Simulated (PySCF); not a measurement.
# Solver options tried on Cl3NW

Aim: find out which solver settings change the answer for Cl3NW.

Program: PySCF 2.14.0. Level of theory: each script names its method and basis. These are calculated values, not measurements.

7 further runs of the same task are left out: 7 that didn't finish.

### Step 1. The starting structure

Cl3NW: 5 atoms, charge 0, spin multiplicity 1.

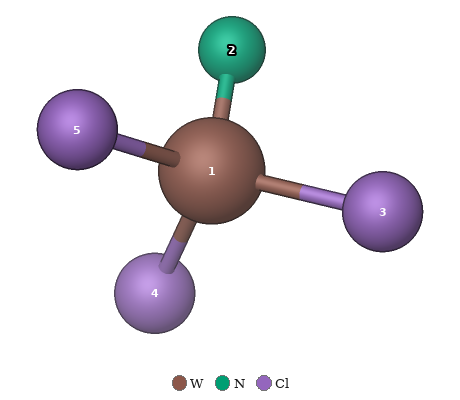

The starting geometry (tungsten brown, nitrogen teal, chlorine purple); atoms are numbered from 1 in the order of the file.

### Step 2. The base run

The input, input.py:

```python
from pyscf import gto, dft

mol = gto.M(
    atom='W 0 -0.0862 -0.08; N 0 -1.3152 -1.2214; Cl 0.002 1.8299 -1.3142; Cl 1.9113 -0.4252 1.1142; Cl -1.9133 -0.4229 1.1117',
    basis='sbkjc',
    ecp={'W': 'sbkjc', 'N': 'sbkjc', 'Cl': 'sbkjc'},
    charge=0,
    spin=0,
    verbose=4,
)
mf = dft.RKS(mol, xc='camb3lyp')
mf.level_shift = 0.3
mf.kernel()
mf.dip_moment()
print('orbital energies (hartree):', mf.mo_energy[..., max(0, mol.nelec[1]-3):mol.nelec[0]+3].round(4))
```

Command:

```
OMP_NUM_THREADS=1 python input.py
```

Output, shortened:

```text
[lines on the frontier levels of each cycle are left out]
PySCF version 2.14.0

[INPUT] verbose = 4
[INPUT] num. atoms = 5
[INPUT] num. electrons = 40
[INPUT] charge = 0
[INPUT] spin (= nelec alpha-beta = 2S) = 0
[INPUT] symmetry False subgroup None
[INPUT] Mole.unit = angstrom
[INPUT] Symbol           X                Y                Z      unit          X                Y                Z       unit  Magmom
[INPUT]  1 W      0.000000000000  -0.086200000000  -0.080000000000 AA    0.000000000000  -0.162894391938  -0.151178089965 Bohr   0.0
[INPUT]  2 N      0.000000000000  -1.315200000000  -1.221400000000 AA    0.000000000000  -2.485367799028  -2.308111488544 Bohr   0.0
[INPUT]  3 Cl     0.002000000000   1.829900000000  -1.314200000000 AA    0.003779452249   3.458009835342  -2.483478072903 Bohr   0.0
[INPUT]  4 Cl     1.911300000000  -0.425200000000   1.114200000000 AA    3.611833541881  -0.803511548165   2.105532847990 Bohr   0.0
[INPUT]  5 Cl    -1.913300000000  -0.422900000000   1.111700000000 AA   -3.615612994130  -0.799165178079   2.100808532679 Bohr   0.0

nuclear repulsion = 128.345458604326
number of shells = 27
number of NR pGTOs = 117
number of NR cGTOs = 63
basis = sbkjc
ecp = {'W': 'sbkjc', 'N': 'sbkjc', 'Cl': 'sbkjc'}

******** <class 'pyscf.dft.rks.RKS'> ********
method = RKS
initial guess = minao
damping factor = 0
level_shift factor = 0.3
DIIS = <class 'pyscf.scf.diis.CDIIS'>
diis_start_cycle = 1
diis_space = 8
diis_damp = 0
SCF conv_tol = 1e-09
SCF conv_tol_grad = None
SCF max_cycles = 50
direct_scf = True
direct_scf_tol = 1e-13
XC library pyscf.dft.libxc version 7.0.0
    S. Lehtola, C. Steigemann, M. J.T. Oliveira, and M. A.L. Marques.,  SoftwareX 7, 1–5 (2018)
XC functionals = camb3lyp
    T. Yanai, D. P. Tew, and N. C. Handy.,  Chem. Phys. Lett. 393, 51 (2004)
radial grids:
    Treutler-Ahlrichs [JCP 102, 346 (1995); DOI:10.1063/1.469408] (M4) radial grids

becke partition: Becke, JCP 88, 2547 (1988); DOI:10.1063/1.454033
pruning grids: <function nwchem_prune>
grids dens level: 3
symmetrized grids: False
atomic radii adjust function: <function treutler_atomic_radii_adjust>
small_rho_cutoff = 0
Set gradient conv threshold to 3.16228e-05
Initial guess from minao.
tot grids = 94856
init E= -118.128053837684
cycle= 1 E= -120.917632250073  delta_E= -2.79  |g|= 2.06  |ddm|= 5.07
cycle= 2 E= -118.741870148351  delta_E= 2.18  |g|= 3.89  |ddm|= 5.97
cycle= 3 E= -121.613947864151  delta_E= -2.87  |g|= 1.81  |ddm|= 2.08
cycle= 4 E= -122.15384769196  delta_E= -0.54  |g|= 0.981  |ddm|= 0.859
cycle= 5 E= -122.32932858902  delta_E= -0.175  |g|= 0.431  |ddm|= 0.41
cycle= 6 E= -122.37341335695  delta_E= -0.0441  |g|= 0.141  |ddm|= 0.24
cycle= 7 E= -122.379776515942  delta_E= -0.00636  |g|= 0.0304  |ddm|= 0.108
cycle= 8 E= -122.380346563219  delta_E= -0.00057  |g|= 0.0151  |ddm|= 0.0503
cycle= 9 E= -122.380474913661  delta_E= -0.000128  |g|= 0.0118  |ddm|= 0.0287
cycle= 10 E= -122.380532207479  delta_E= -5.73e-05  |g|= 0.00557  |ddm|= 0.0135
cycle= 11 E= -122.380549219183  delta_E= -1.7e-05  |g|= 0.00265  |ddm|= 0.0081
cycle= 12 E= -122.380554609919  delta_E= -5.39e-06  |g|= 0.00142  |ddm|= 0.00494
cycle= 13 E= -122.380556338952  delta_E= -1.73e-06  |g|= 0.000703  |ddm|= 0.00293
cycle= 14 E= -122.380556873591  delta_E= -5.35e-07  |g|= 0.000364  |ddm|= 0.00175
cycle= 15 E= -122.380557024602  delta_E= -1.51e-07  |g|= 0.000202  |ddm|= 0.000942
cycle= 16 E= -122.380557067757  delta_E= -4.32e-08  |g|= 0.000118  |ddm|= 0.000503
cycle= 17 E= -122.380557080448  delta_E= -1.27e-08  |g|= 6.26e-05  |ddm|= 0.000268
cycle= 18 E= -122.380557084126  delta_E= -3.68e-09  |g|= 2.99e-05  |ddm|= 0.000147
cycle= 19 E= -122.380557085019  delta_E= -8.93e-10  |g|= 1.61e-05  |ddm|= 7.04e-05
Extra cycle  E= -122.38055708492  delta_E= 9.91e-11  |g|= 4.24e-05  |ddm|= 5.9e-05
converged SCF energy = -122.38055708492
Dipole moment(X, Y, Z, Debye):  0.00010,  1.26062,  1.17160
orbital energies (hartree): [-0.407  -0.3921 -0.3921 -0.1151 -0.1151 -0.0217]
```

Wall time 19 s (1 thread of Arm Neoverse N1, shared host); peak memory 0.3 GiB.

In short: E(SCF) = -122.380557 Eh, μ = 1.72 D.

### Step 3. Initial guess atom

Edit 1 changes initial guess: minao → atom.

Changes to input.py since step 2:

```diff
@@ -11,2 +11,3 @@
 mf = dft.RKS(mol, xc='camb3lyp')
+mf.init_guess = 'atom'
 mf.level_shift = 0.3
```

Command:

```
OMP_NUM_THREADS=1 python input.py
```

Output:

```text
PySCF version 2.14.0

[INPUT] verbose = 4
[INPUT] num. atoms = 5
[INPUT] num. electrons = 40
[INPUT] charge = 0
[INPUT] spin (= nelec alpha-beta = 2S) = 0
[INPUT] symmetry False subgroup None
[INPUT] Mole.unit = angstrom
[INPUT] Symbol           X                Y                Z      unit          X                Y                Z       unit  Magmom
[INPUT]  1 W      0.000000000000  -0.086200000000  -0.080000000000 AA    0.000000000000  -0.162894391938  -0.151178089965 Bohr   0.0
[INPUT]  2 N      0.000000000000  -1.315200000000  -1.221400000000 AA    0.000000000000  -2.485367799028  -2.308111488544 Bohr   0.0
[INPUT]  3 Cl     0.002000000000   1.829900000000  -1.314200000000 AA    0.003779452249   3.458009835342  -2.483478072903 Bohr   0.0
[INPUT]  4 Cl     1.911300000000  -0.425200000000   1.114200000000 AA    3.611833541881  -0.803511548165   2.105532847990 Bohr   0.0
[INPUT]  5 Cl    -1.913300000000  -0.422900000000   1.111700000000 AA   -3.615612994130  -0.799165178079   2.100808532679 Bohr   0.0

nuclear repulsion = 128.345458604326
number of shells = 27
number of NR pGTOs = 117
number of NR cGTOs = 63
basis = sbkjc
ecp = {'W': 'sbkjc', 'N': 'sbkjc', 'Cl': 'sbkjc'}

******** <class 'pyscf.dft.rks.RKS'> ********
method = RKS
initial guess = atom
damping factor = 0
level_shift factor = 0.3
DIIS = <class 'pyscf.scf.diis.CDIIS'>
diis_start_cycle = 1
diis_space = 8
diis_damp = 0
SCF conv_tol = 1e-09
SCF conv_tol_grad = None
SCF max_cycles = 50
direct_scf = True
direct_scf_tol = 1e-13
XC library pyscf.dft.libxc version 7.0.0
    S. Lehtola, C. Steigemann, M. J.T. Oliveira, and M. A.L. Marques.,  SoftwareX 7, 1–5 (2018)
XC functionals = camb3lyp
    T. Yanai, D. P. Tew, and N. C. Handy.,  Chem. Phys. Lett. 393, 51 (2004)
radial grids:
    Treutler-Ahlrichs [JCP 102, 346 (1995); DOI:10.1063/1.469408] (M4) radial grids

becke partition: Becke, JCP 88, 2547 (1988); DOI:10.1063/1.454033
pruning grids: <function nwchem_prune>
grids dens level: 3
symmetrized grids: False
atomic radii adjust function: <function treutler_atomic_radii_adjust>
small_rho_cutoff = 0
Set gradient conv threshold to 3.16228e-05
Initial guess from superposition of atomic densities.
Spherically averaged atomic HF for {'W', 'Cl', 'N'}

******** <class 'pyscf.scf.atom_hf.AtomSphAverageRHF'> ********
method = AtomSphAverageRHF
initial guess = minao
damping factor = 0
level_shift factor = 0
DIIS = <class 'pyscf.scf.diis.CDIIS'>
diis_start_cycle = 1
diis_space = 8
diis_damp = 0
SCF conv_tol = 1e-09
SCF conv_tol_grad = None
SCF max_cycles = 50
direct_scf = True
direct_scf_tol = 1e-13
atom = W
Set gradient conv threshold to 3.16228e-05
Initial guess from minao.
init E= -65.3132334604977
cycle= 1 E= -63.2066079270321  delta_E= 2.11  |g|=    0  |ddm|= 3.91
cycle= 2 E= -65.2420623971664  delta_E= -2.04  |g|=    0  |ddm|= 4.02
cycle= 3 E= -66.1588221804402  delta_E= -0.917  |g|=    0  |ddm|=  1.5
cycle= 4 E= -66.3037759339858  delta_E= -0.145  |g|=    0  |ddm|= 0.593
cycle= 5 E= -66.3038975863305  delta_E= -0.000122  |g|=    0  |ddm|= 0.092
cycle= 6 E= -66.3043057751092  delta_E= -0.000408  |g|=    0  |ddm|= 0.0213
cycle= 7 E= -66.3043587565873  delta_E= -5.3e-05  |g|=    0  |ddm|= 0.0114
cycle= 8 E= -66.304358772389  delta_E= -1.58e-08  |g|=    0  |ddm|= 0.000265
cycle= 9 E= -66.3043587725263  delta_E= -1.37e-10  |g|=    0  |ddm|= 2e-05
Extra cycle  E= -66.3043587725264  delta_E= -2.84e-14  |g|=    0  |ddm|= 2.48e-07
Atomic HF for atom  W  converged. SCF energy = -66.3043587725264

******** <class 'pyscf.scf.atom_hf.AtomSphAverageRHF'> ********
method = AtomSphAverageRHF
initial guess = minao
damping factor = 0
level_shift factor = 0
DIIS = <class 'pyscf.scf.diis.CDIIS'>
diis_start_cycle = 1
diis_space = 8
diis_damp = 0
SCF conv_tol = 1e-09
SCF conv_tol_grad = None
SCF max_cycles = 50
direct_scf = True
direct_scf_tol = 1e-13
atom = N
Set gradient conv threshold to 3.16228e-05
Initial guess from minao.
init E= -8.48442672094922
cycle= 1 E= -8.99377257131158  delta_E= -0.509  |g|=    0  |ddm|= 1.93
cycle= 2 E= -9.05693980378452  delta_E= -0.0632  |g|=    0  |ddm|= 0.568
cycle= 3 E= -9.06644983797089  delta_E= -0.00951  |g|=    0  |ddm|= 0.156
cycle= 4 E= -9.06648229729031  delta_E= -3.25e-05  |g|=    0  |ddm|= 0.0127
cycle= 5 E= -9.06648232688402  delta_E= -2.96e-08  |g|=    0  |ddm|= 0.00021
cycle= 6 E= -9.06648232967478  delta_E= -2.79e-09  |g|=    0  |ddm|= 4.62e-05
cycle= 7 E= -9.0664823304746  delta_E= -8e-10  |g|=    0  |ddm|= 2.03e-05
Extra cycle  E= -9.06648233122092  delta_E= -7.46e-10  |g|=    0  |ddm|= 6.71e-05
Atomic HF for atom  N  converged. SCF energy = -9.06648233122092

******** <class 'pyscf.scf.atom_hf.AtomSphAverageRHF'> ********
method = AtomSphAverageRHF
initial guess = minao
damping factor = 0
level_shift factor = 0
DIIS = <class 'pyscf.scf.diis.CDIIS'>
diis_start_cycle = 1
diis_space = 8
diis_damp = 0
SCF conv_tol = 1e-09
SCF conv_tol_grad = None
SCF max_cycles = 50
direct_scf = True
direct_scf_tol = 1e-13
atom = Cl
Set gradient conv threshold to 3.16228e-05
Initial guess from minao.
init E= -13.9134257031983
cycle= 1 E= -14.4472419785179  delta_E= -0.534  |g|=    0  |ddm|= 2.19
cycle= 2 E= -14.454319298084  delta_E= -0.00708  |g|=    0  |ddm|= 0.23
cycle= 3 E= -14.4544877627583  delta_E= -0.000168  |g|=    0  |ddm|= 0.0297
cycle= 4 E= -14.4544880632538  delta_E= -3e-07  |g|=    0  |ddm|= 0.00124
cycle= 5 E= -14.4544880632863  delta_E= -3.24e-11  |g|=    0  |ddm|= 8.44e-06
Extra cycle  E= -14.4544880632938  delta_E= -7.57e-12  |g|=    0  |ddm|= 7.59e-06
Atomic HF for atom  Cl  converged. SCF energy = -14.4544880632938

tot grids = 94856
init E= -121.966122071024
  HOMO = -0.265244892954323  LUMO = 0.0835273608081313  gap/eV = 9.49058
cycle= 1 E= -121.634754340196  delta_E= 0.331  |g|= 1.61  |ddm|= 2.66
  HOMO = -0.22285556172552  LUMO = -0.12373045269286  gap/eV = 2.69733
cycle= 2 E= -120.505526861341  delta_E= 1.13  |g|= 2.81  |ddm|= 3.88
  HOMO = -0.378799031293813  LUMO = 0.153240273463446  gap/eV = 14.47753
cycle= 3 E= -122.018447690842  delta_E= -1.51  |g|= 1.26  |ddm|= 1.49
  HOMO = -0.39046983489645  LUMO = 0.168184172085038  gap/eV = 15.20175
cycle= 4 E= -122.291187571749  delta_E= -0.273  |g|= 0.62  |ddm|= 0.495
  HOMO = -0.390396741865053  LUMO = 0.18492050281187  gap/eV = 15.65518
cycle= 5 E= -122.365906083005  delta_E= -0.0747  |g|= 0.241  |ddm|= 0.269
  HOMO = -0.391734447021115  LUMO = 0.187956560274505  gap/eV = 15.77420
cycle= 6 E= -122.378989644289  delta_E= -0.0131  |g|= 0.0719  |ddm|= 0.122
  HOMO = -0.392396337192734  LUMO = 0.186273687577207  gap/eV = 15.74641
cycle= 7 E= -122.380422896131  delta_E= -0.00143  |g|= 0.0141  |ddm|= 0.051
  HOMO = -0.391825183438342  LUMO = 0.185319215545444  gap/eV = 15.70490
cycle= 8 E= -122.38051978418  delta_E= -9.69e-05  |g|= 0.00833  |ddm|= 0.025
  HOMO = -0.392195506545519  LUMO = 0.184584750288892  gap/eV = 15.69499
cycle= 9 E= -122.380540190471  delta_E= -2.04e-05  |g|= 0.00676  |ddm|= 0.0126
  HOMO = -0.392089524531348  LUMO = 0.184932331895999  gap/eV = 15.70156
cycle= 10 E= -122.380552936353  delta_E= -1.27e-05  |g|= 0.00295  |ddm|= 0.00539
  HOMO = -0.392129880977673  LUMO = 0.184858082345852  gap/eV = 15.70064
cycle= 11 E= -122.380555929674  delta_E= -2.99e-06  |g|= 0.00144  |ddm|= 0.00295
  HOMO = -0.392120421876966  LUMO = 0.18487015652951  gap/eV = 15.70071
cycle= 12 E= -122.380556759932  delta_E= -8.3e-07  |g|= 0.000684  |ddm|= 0.00158
  HOMO = -0.392116699661081  LUMO = 0.184875813890654  gap/eV = 15.70077
cycle= 13 E= -122.380556988087  delta_E= -2.28e-07  |g|= 0.000338  |ddm|= 0.00089
  HOMO = -0.392117305089932  LUMO = 0.184873061042214  gap/eV = 15.70071
cycle= 14 E= -122.380557057656  delta_E= -6.96e-08  |g|= 0.000166  |ddm|= 0.00055
  HOMO = -0.392119977718002  LUMO = 0.184870860070384  gap/eV = 15.70072
cycle= 15 E= -122.380557077626  delta_E= -2e-08  |g|= 8.81e-05  |ddm|= 0.000319
  HOMO = -0.392118168648744  LUMO = 0.184871701505282  gap/eV = 15.70069
cycle= 16 E= -122.380557083192  delta_E= -5.57e-09  |g|= 4.6e-05  |ddm|= 0.000169
  HOMO = -0.392118705109744  LUMO = 0.184871314440586  gap/eV = 15.70070
cycle= 17 E= -122.380557084762  delta_E= -1.57e-09  |g|= 2.43e-05  |ddm|= 9.1e-05
  HOMO = -0.392118481251869  LUMO = 0.184871536929526  gap/eV = 15.70070
cycle= 18 E= -122.38055708521  delta_E= -4.48e-10  |g|= 1.23e-05  |ddm|= 4.93e-05
  HOMO = -0.392118673825595  LUMO = -0.115126675238276  gap/eV = 7.53734
Extra cycle  E= -122.380557085078  delta_E= 1.32e-10  |g|= 3.5e-05  |ddm|= 4.38e-05
converged SCF energy = -122.380557085078
Dipole moment(X, Y, Z, Debye):  0.00010,  1.26059,  1.17157
orbital energies (hartree): [-0.407  -0.3921 -0.3921 -0.1151 -0.1151 -0.0217]
```

It took 18 s on 1 thread of Arm Neoverse N1, shared host.

Outcome: E(SCF) = -122.380557 Eh (no change), 18 cycles, μ = 1.72 D.

[end of part 1 of 2]
